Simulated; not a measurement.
# Counting the atoms in a cell of CdS

CdS in the cubic space group Fm3̄m, with a = 5.340 Å. This is the relaxed structure, by LDA.

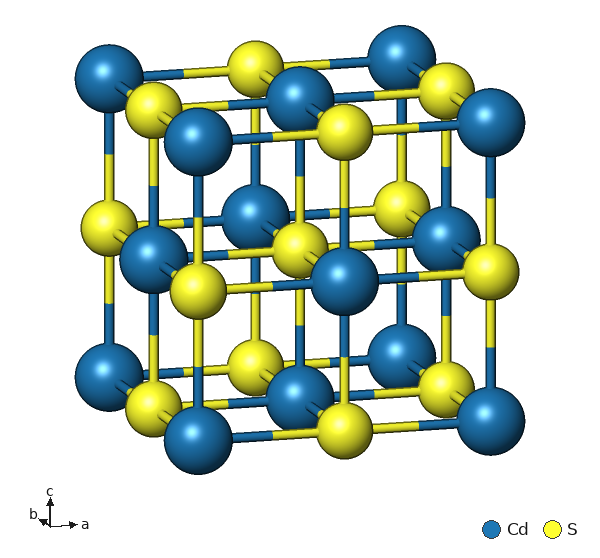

The picture shows more atoms than one cell owns: a corner is shared by eight cells, an edge by four and a face by two. That gives:

```
element        place  drawn  share of each  atoms
     Cd  at a corner      8            1/8      1
     Cd    on a face      6            1/2      3
      S   on an edge     12            1/4      3
      S       inside      1              1      1
```

So the cell holds 4 Cd and 4 S, which is four formula units of CdS.

Its volume is 152.29 Å³ and the atoms in it weigh 577.90 u, so the density is 577.90 × 1.6605 / 152.29 = 6.30 g/cm³.

This is not the usual form of CdS, which has the space group P6₃mc.

Cost of the run (cell relaxation, LDA, CdS, 2 atoms, k-mesh 14×14×14, cutoff 420 eV): 2 s of wall time on 4 threads of Arm Neoverse V2, shared host.
